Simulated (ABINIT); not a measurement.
Positron calculation, with input and output: Zr$_{2}$CN (part 1 of 2)

- system: Zr$_{2}$CN (R-3m, 4 atoms in the cell)
- method: Kohn-Sham DFT of a periodic cell, PBEsol, JTH PAW PBE v2.0, no spin polarisation (ABINIT 10.8.3)

The structure derives from a Materials Project entry.

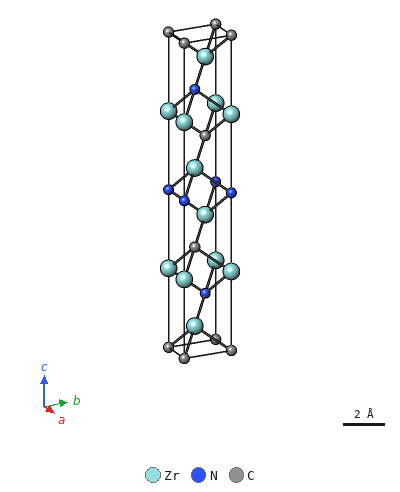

The structure (ball-and-stick view of the cell 3 times as large as that of the calculation, set on its symmetry axes, seen slightly off an axis). An atom can appear more than once, as a periodic image. Near neighbours in the periodic cell (some may lie outside the picture): Zr has 3 C at 2.30 Å and 3 N at 2.31 Å; N has 6 Zr at 2.31 Å; C has 6 Zr at 2.30 Å.

**Input**
```
# Datasets
ndtset 2

# Pseudopotentials
pp_dirpath "./"
pseudos "Zr.GGA_PBE-JTH.xml, N.GGA_PBE-JTH.xml, C.GGA_PBE-JTH.xml"

# Structure
structure "poscar:POSCAR"
natom 4
chkprim 0
chksymtnons 0
tolsym 1.0e-6

# Plane-wave basis
ecut 707.496042 eV
pawecutdg 48.0
ecutsm 0.5

# Exchange and correlation
ixc -116133

# SCF cycle
nstep 80
diemix 0.2

# Output
iomode 3
prteig 0
prtebands 0
prtwf 0

# Dataset 1: electrons
kptopt1 1
ngkpt1 6 6 6
nshiftk1 1
shiftk1 0.0 0.0 0.0
nband1 21
occopt1 3
tsmear1 0.00183747
tolvrs1 1.0e-10
prtden1 1

# Dataset 2: positron in the electrons' density
positron2 1
ixcpositron2 11
getden2 1
kptopt2 0
nkpt2 1
kpt2 0.0 0.0 0.0
nband2 1
occopt2 2
occ2 1.0
posocc2 1.0
toldfe2 1.0e-7
nline2 10
nnsclo2 2
optforces2 0
optstress2 0
prtden2 0
```

**File POSCAR**
```
Zr2CN
1.0
    1.6310456200      0.9416846300      5.3283566900
   -1.6310456200      0.9416846300      5.3283566900
    0.0000000000     -1.8833692500      5.3283566900
Zr N C
2 1 1
Direct
    0.2506426400      0.2506426400      0.2506426400  Zr
    0.7493573600      0.7493573600      0.7493573600  Zr
    0.5000000000      0.5000000000      0.5000000000  N
    0.0000000000      0.0000000000      0.0000000000  C
```

Launched with:
```bash
abinit run.abi > log 2>&1
```

**The program's output**
```
.Version 10.8.3 of ABINIT
 DATASET    1 : space group R-3 m (#166); Bravais hR (rhombohedral)
================================================================================
 Values of the parameters that define the memory need for DATASET  1.
     intxc =       0    ionmov =       0      iscf =      17    lmnmax =      18
     lnmax =       6     mgfft =      50  mpssoang =       3    mqgrid =    3001
     natom =       4  nloc_mem =       2    nspden =       1   nspinor =       1
    nsppol =       1      nsym =      12    n1xccc =       1    ntypat =       3
    occopt =       3   xclevel =       2
       mpw =        2117          nfft =      125000          nkpt =          32
 PAW method is used; the additional fine FFT grid is defined by:
   mgfftf=        72    nfftf =    373248
================================================================================
================================================================================

 DATASET    2 : space group R-3 m (#166); Bravais hR (rhombohedral)
================================================================================
 Values of the parameters that define the memory need for DATASET  2.
     intxc =       0    ionmov =       0      iscf =      17    lmnmax =      18
     lnmax =       6     mgfft =      50  mpssoang =       3    mqgrid =    3001
     natom =       4  nloc_mem =       2    nspden =       1   nspinor =       1
    nsppol =       1      nsym =      12    n1xccc =       1    ntypat =       3
    occopt =       2   xclevel =       2
       mpw =        1062          nfft =      125000          nkpt =           1
 PAW method is used; the additional fine FFT grid is defined by:
   mgfftf=        72    nfftf =    373248
================================================================================
================================================================================

--------------------------------------------------------------------------------
------------- Echo of variables that govern the present computation ------------
--------------------------------------------------------------------------------
 -outvars: echo values of preprocessed input variables --------
            acell      1.0000000000E+00  1.0000000000E+00  1.0000000000E+00 Bohr
              amu      9.12240000E+01  1.40067400E+01  1.20110000E+01
          chkprim           0
      chksymtnons           0
           diemix      2.00000000E-01
             ecut      2.60000000E+01 Hartree
           ecutsm      5.00000000E-01 Hartree
           getden1          0
           getden2          1
              ixc     -116133
      ixcpositron1          1
      ixcpositron2         11
           jdtset        1    2
           kptopt1          1
           kptopt2          0
         kptrlatt        6    0    0      0    6    0      0    0    6
          kptrlen1     3.69867542E+01
          kptrlen2     3.00000000E+01
            natom           4
            nband1         21
            nband2          1
           ndtset           2
            ngfft          50      50      50
          ngfftdg          72      72      72
             nkpt1         32
             nkpt2          1
            nline1          4
            nline2         10
           nnsclo1          0
           nnsclo2          2
            nstep          80
             nsym          12
           ntypat           3
           occopt1          3
           occopt2          2
        optforces1          2
        optforces2          0
        optstress1          1
        optstress2          0
        pawecutdg      4.80000000E+01 Hartree
         positron1          0
         positron2          1
           prtden1          1
           prtden2          0
        prtebands           0
           prteig           0
            prtwf           0
            rprim      3.0822295207E+00  1.7795260477E+00  1.0069134845E+01
                      -3.0822295207E+00  1.7795260477E+00  1.0069134845E+01
                       0.0000000000E+00 -3.5590520765E+00  1.0069134845E+01
           shiftk1     0.00000000E+00  0.00000000E+00  0.00000000E+00
           shiftk2     5.00000000E-01  5.00000000E-01  5.00000000E-01
          spgroup         166
           toldfe1     0.00000000E+00 Hartree
           toldfe2     1.00000000E-07 Hartree
           tolsym      1.00000000E-06
           tolvrs1     1.00000000E-10
           tolvrs2     0.00000000E+00
           tsmear1     1.83747000E-03 Hartree
           tsmear2     1.00000000E-02 Hartree
            typat      1  1  2  3
           useylm           1
           xangst      2.4318511322E-17  2.5064263483E-09  4.0065401629E+00
                      -8.3068983647E-17  7.4935737381E-09  1.1978529907E+01
                       0.0000000000E+00  4.9999999551E-09  7.9925350350E+00
                       0.0000000000E+00  0.0000000000E+00  0.0000000000E+00
            xcart      4.5955326188E-17  4.7364593530E-09  7.5712636204E+00
                      -1.5697762865E-16  1.4160802069E-08  2.2636140915E+01
                       0.0000000000E+00  9.4486305446E-09  1.5103702268E+01
                       0.0000000000E+00  0.0000000000E+00  0.0000000000E+00
             xred      2.5064264000E-01  2.5064264000E-01  2.5064264000E-01
                       7.4935736000E-01  7.4935736000E-01  7.4935736000E-01
                       5.0000000000E-01  5.0000000000E-01  5.0000000000E-01
                       0.0000000000E+00  0.0000000000E+00  0.0000000000E+00
            znucl       40.00000    7.00000    6.00000

================================================================================

 chkinp: Checking input parameters for consistency, jdtset=   1.

 chkinp: Checking input parameters for consistency, jdtset=   2.

================================================================================
== DATASET  1 ==================================================================

--- !DatasetInfo
iteration_state: {dtset: 1, }
dimensions: {natom: 4, nkpt: 32, mband: 21, nsppol: 1, nspinor: 1, nspden: 1, mpw: 2117, }
cutoff_energies: {ecut:  26.0, pawecutdg:  48.0, }
electrons: {nelect:   3.30000000E+01, charge:   0.00000000E+00, occopt:   3.00000000E+00, tsmear:   1.83747000E-03, }
meta: {optdriver: 0, ionmov: 0, optcell: 0, iscf: 17, paral_kgb: 0, }
...

 Real(R)+Recip(G) space primitive vectors, cartesian coordinates (Bohr,Bohr^-1):
 R(1)=  3.0822295  1.7795260 10.0691348  G(1)=  0.1622202  0.0936579  0.0331045
 R(2)= -3.0822295  1.7795260 10.0691348  G(2)= -0.1622202  0.0936579  0.0331045
 R(3)=  0.0000000 -3.5590521 10.0691348  G(3)=  0.0000000 -0.1873158  0.0331045
 Unit cell volume ucvol=  3.3136965E+02 bohr^3
 Angles (23,13,12)=  3.35493323E+01  3.35493323E+01  3.35493324E+01 degrees

 Coarse grid specifications (used for wave-functions):

 getcut: wavevector=  0.0000  0.0000  0.0000  ngfft=  50  50  50
         ecut(hartree)=     26.000   => boxcut(ratio)=   2.03988

 Fine grid specifications (used for densities):

 getcut: wavevector=  0.0000  0.0000  0.0000  ngfft=  72  72  72
         ecut(hartree)=     48.000   => boxcut(ratio)=   2.16168

--- Pseudopotential description ------------------------------------------------
- pspini: atom type   1  psp file is ./Zr.GGA_PBE-JTH.xml
 Pseudopotential format is: paw10
 basis_size (lnmax)=  6 (lmn_size= 18), orbitals=   0   0   1   1   2   2
 Spheres core radius: rc_sph= 2.22030268
 Shapefunction is BESSEL type: shapef(r,l)=aa(1,l)*jl(q(1,l)*r)+aa(2,l)*jl(q(2,l)*r)
 Radius for shape functions =  2.22030268
 Compensation charge density is not taken into account in XC energy/potential

- pspini: atom type   2  psp file is ./N.GGA_PBE-JTH.xml
 Pseudopotential format is: paw10
 basis_size (lnmax)=  4 (lmn_size=  8), orbitals=   0   0   1   1
 Spheres core radius: rc_sph= 1.20497474
 Shapefunction is SIN type: shapef(r)=[sin(pi*r/rshp)/(pi*r/rshp)]**2
 Radius for shape functions =  1.00243812
 Compensation charge density is not taken into account in XC energy/potential

- pspini: atom type   3  psp file is ./C.GGA_PBE-JTH.xml
 Pseudopotential format is: paw10
 basis_size (lnmax)=  4 (lmn_size=  8), orbitals=   0   0   1   1
 Spheres core radius: rc_sph= 1.50736703
 Shapefunction is SIN type: shapef(r)=[sin(pi*r/rshp)/(pi*r/rshp)]**2
 Radius for shape functions =  1.30052589
 Compensation charge density is not taken into account in XC energy/potential

   1.27599084E+03                                ecore*ucvol(ha*bohr**3)
--------------------------------------------------------------------------------

================================================================================

--- !BeginCycle
iteration_state: {dtset: 1, }
solver: {iscf: 17, nstep: 80, nline: 4, wfoptalg: 10, }
tolerances: {tolvrs: 1.00E-10, }
...

     iter   Etot(hartree)      deltaE(h)  residm     nres2
 ETOT  1  -110.93275759157    -1.109E+02 2.279E-01 2.332E+02
 ETOT  2  -111.03939962363    -1.066E-01 2.866E-02 1.070E+02
 ETOT  3  -110.94679043582     9.261E-02 5.718E-03 1.411E+01
 ETOT  4  -110.94721436345    -4.239E-04 4.256E-03 9.549E+00
 ETOT  5  -110.95932865967    -1.211E-02 1.869E-03 3.335E+01
 ETOT  6  -110.94487878814     1.445E-02 4.904E-03 6.126E+00
 ETOT  7  -110.94419449109     6.843E-04 2.933E-04 2.377E+00
 ETOT  8  -110.94283962344     1.355E-03 5.208E-04 3.365E-01
 ETOT  9  -110.94283307689     6.547E-06 1.241E-04 2.699E-01
 ETOT 10  -110.94265993070     1.731E-04 1.590E-04 2.324E-02
 ETOT 11  -110.94264234171     1.759E-05 1.959E-04 2.955E-03
 ETOT 12  -110.94264269660    -3.549E-07 1.335E-04 2.256E-03
 ETOT 13  -110.94264209384     6.028E-07 2.540E-04 2.713E-04
 ETOT 14  -110.94264195649     1.373E-07 1.811E-04 6.947E-05
 ETOT 15  -110.94264194715     9.346E-09 3.212E-04 3.069E-05
 ETOT 16  -110.94264193638     1.077E-08 2.006E-04 1.087E-05
 ETOT 17  -110.94264193123     5.146E-09 3.222E-04 1.857E-06
 ETOT 18  -110.94264193065     5.762E-10 1.770E-04 6.814E-08
 ETOT 19  -110.94264193069    -3.972E-11 2.557E-04 3.642E-08
 ETOT 20  -110.94264193070    -1.975E-12 1.288E-04 5.887E-09
 ETOT 21  -110.94264193071    -1.125E-11 1.986E-04 3.466E-09
 ETOT 22  -110.94264193071    -7.191E-12 8.145E-05 1.962E-09
 ETOT 23  -110.94264193072    -5.002E-12 1.425E-04 1.061E-09
 ETOT 24  -110.94264193072    -3.098E-12 4.710E-05 6.567E-10
 ETOT 25  -110.94264193072    -2.302E-12 9.508E-05 4.203E-10
 ETOT 26  -110.94264193073    -2.174E-12 2.580E-05 2.806E-10
 ETOT 27  -110.94264193073    -7.390E-13 6.101E-05 1.717E-10
 ETOT 28  -110.94264193073    -6.111E-13 1.368E-05 1.067E-10
 ETOT 29  -110.94264193073     2.274E-13 3.795E-05 6.851E-11

 At SCF step   29       nres2   =  6.85E-11 < tolvrs=  1.00E-10 =>converged.

 Cartesian components of stress tensor (hartree/bohr^3)
  sigma(1 1)= -1.20134469E-05  sigma(3 2)= -7.26203753E-12
  sigma(2 2)= -1.20134197E-05  sigma(3 1)=  0.00000000E+00
  sigma(3 3)=  1.38105964E-05  sigma(2 1)=  0.00000000E+00

--- !ResultsGS
iteration_state: {dtset: 1, }
comment   : Summary of ground state results
lattice_vectors:
- [  3.0822295,   1.7795260,  10.0691348, ]
- [ -3.0822295,   1.7795260,  10.0691348, ]
- [  0.0000000,  -3.5590521,  10.0691348, ]
lattice_lengths: [  10.67962,   10.67962,   10.67962, ]
lattice_angles: [ 33.549,  33.549,  33.549, ] # degrees, (23, 13, 12)
lattice_volume:   3.3136965E+02
convergence: {deltae:  2.274E-13, res2:  6.851E-11, residm:  3.795E-05, diffor: null, }
etotal    :  -1.10942642E+02
entropy   :   0.00000000E+00
fermie    :   4.84195091E-01
cartesian_stress_tensor: # hartree/bohr^3
- [ -1.20134469E-05,   0.00000000E+00,   0.00000000E+00, ]
- [  0.00000000E+00,  -1.20134197E-05,  -7.26203753E-12, ]
- [  0.00000000E+00,  -7.26203753E-12,   1.38105964E-05, ]
pressure_GPa:   1.0019E-01
xred      :
- [  2.5064E-01,   2.5064E-01,   2.5064E-01, Zr]
- [  7.4936E-01,   7.4936E-01,   7.4936E-01, Zr]
- [  5.0000E-01,   5.0000E-01,   5.0000E-01,  N]
- [  0.0000E+00,   0.0000E+00,   0.0000E+00,  C]
cartesian_forces: # hartree/bohr
- [  4.96198376E-20,  -1.05928467E-19,  -1.18094299E-03, ]
- [ -3.74880489E-19,   3.22768901E-19,   1.18094299E-03, ]
- [  1.62630326E-19,  -1.08420217E-19,  -5.42101086E-20, ]
- [  1.62630326E-19,  -1.08420217E-19,  -5.42101086E-20, ]
force_length_stats: {min:   2.02835653E-19, max:   1.18094299E-03, mean:   5.90471494E-04, }
...

 Integrated electronic density in atomic spheres:
 ------------------------------------------------
 Atom  Sphere_radius  Integrated_density
    1        2.22030          9.07125386
    2        2.22030          9.07125386
    3        1.20497          2.52803515
    4        1.50737          2.42590658

================================================================================

 ----iterations are completed or convergence reached----
```

Cost: the ABINIT run behind this (4 atoms in its input) took 3.3 min (wall time) on one thread of Arm Neoverse V2. The host was shared with other jobs, which can slow a run.
